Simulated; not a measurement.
## GeS (Pnma): least direct gap against volume

The cell of GeS (Pnma) is scaled evenly and the response computed anew at each volume, on one mesh. The atoms keep their fractional positions.

Cell: a, b, c = 10.481, 3.646, 4.299 Å (primitive vectors), 8 atoms.

Method: PBEsol, independent particles, k-mesh 2×6×6 with interpolation inside its cells, Gaussian parameter 0.1 eV.

Launch of the response step: `dft run input.yaml --threads 4 --pin off --max-ram 8192MiB --backend cpu --events-out ev --progress --plain --runs-dir out`. The series took 14.8 min in all, on 4 threads of Intel(R) Xeon(R) Processor @ 2.50GHz (Skylake/Cascade Lake), on a shared host.

```
V/V₀  V (Å³, primitive cell)  least direct gap (eV)
0.94                  154.42                 0.9103
0.96                  157.71                 0.9613
0.98                  161.00                 1.0089
1.00                  164.28                 1.0532
1.02                  167.57                      ?
1.04                  170.85                 1.1324
1.06                  174.14                 1.1675
```

For small changes the quantity should be close to linear in ln V.

Working, on the rows shown:

| x = ln(V/V₀) | y = least direct gap |
| --- | --- |
| -0.0618754 | 0.9103 |
| -0.040822 | 0.9613 |
| -0.0202027 | 1.0089 |
| 0 | 1.0532 |
| 0.0392207 | 1.1324 |
| 0.0582689 | 1.1675 |

Means: x̄ = -0.0042351, ȳ = 1.0389. Σ(x − x̄)(y − ȳ) = 0.02289, Σ(x − x̄)² = 0.01073. Slope = 0.02289 / 0.01073 = 2.134; intercept = ȳ − slope · x̄ = 1.048. The line misses the rows shown by at most 0.0056 eV.

**Question.** Fill in the last column of the withheld row.

**Answer.** At x = 0.019803 the line gives y = 1.0902 eV. The run gave 1.0943 eV, so the interpolation is off by 0.0041 eV, 1.6 % of the range in the table.

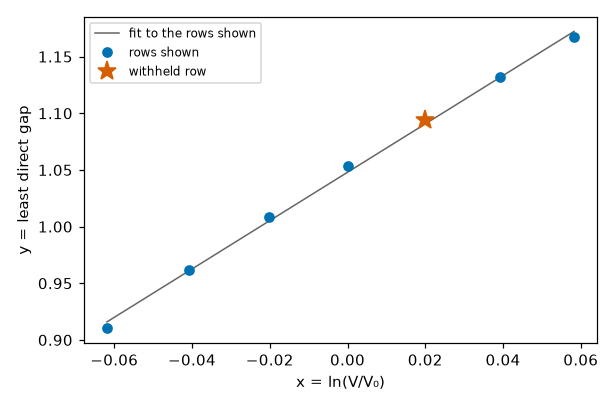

Between the rows on either side of x = 0 the slope is (1.0943 − 1.0089) / (0.019803 − (-0.020203)) = 2.135. That is a volume deformation potential of 2.1 eV: the least direct gap on this mesh narrows by 21 meV for each per cent of compression. PBEsol gaps are as a rule too small. Spin-orbit coupling is left out.

[Logs are printed without paths, hosts, clocks, repeated set-up lines and the standing remarks that a program may print on its own settings, such as how far it seeks lower states.]
